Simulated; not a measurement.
# Band structure of AgCl

AgCl, cubic, space group Fm3̄m (No. 225), a = 5.612 Å. The plot shows bands computed with PBE (a plane-wave cutoff of 420 eV and 8 × 8 × 8 k-points). Dots are the computed points. Zero is the top of the valence band.

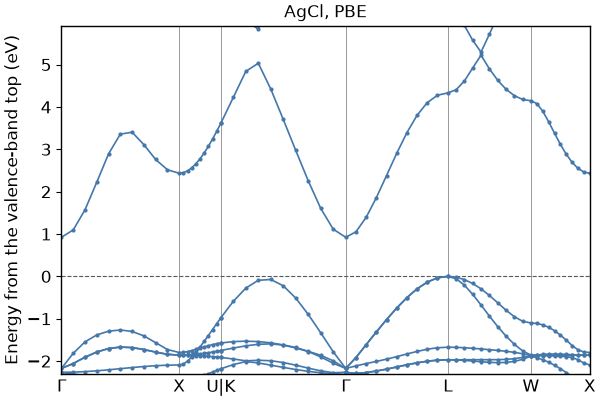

On the lines shown, the highest filled state is at L, the lowest empty one at Γ. The gap between them is 0.92 eV and indirect; the smallest vertical gap is 2.89 eV, between Γ and K (about 10 % of the way from Γ). PBE as a rule gives too small a gap, so the measured one is probably larger. The run leaves out spin–orbit coupling, which splits some of these bands by up to a few tenths of an eV.

| point | highest filled (eV) | lowest empty (eV) | difference (eV) |
| --- | --- | --- | --- |
| Γ | −2.17 | 0.92 | 3.10 |
| X | −1.80 | 2.43 | 4.23 |
| U | −0.98 | 3.61 | 4.59 |
| K | −0.98 | 3.61 | 4.59 |
| L | 0.00 | 4.33 | 4.33 |
| W | −1.10 | 4.15 | 5.25 |

Measured cost: 7.7 s on 1 × NVIDIA H100 80GB HBM3 (shared by up to 6 runs) with 3 threads of AMD EPYC 7R13 (Zen 3), shared host (SCF and bands, PBE, AgCl, 2 atoms, k-mesh 8×8×8, cutoff 420 eV).
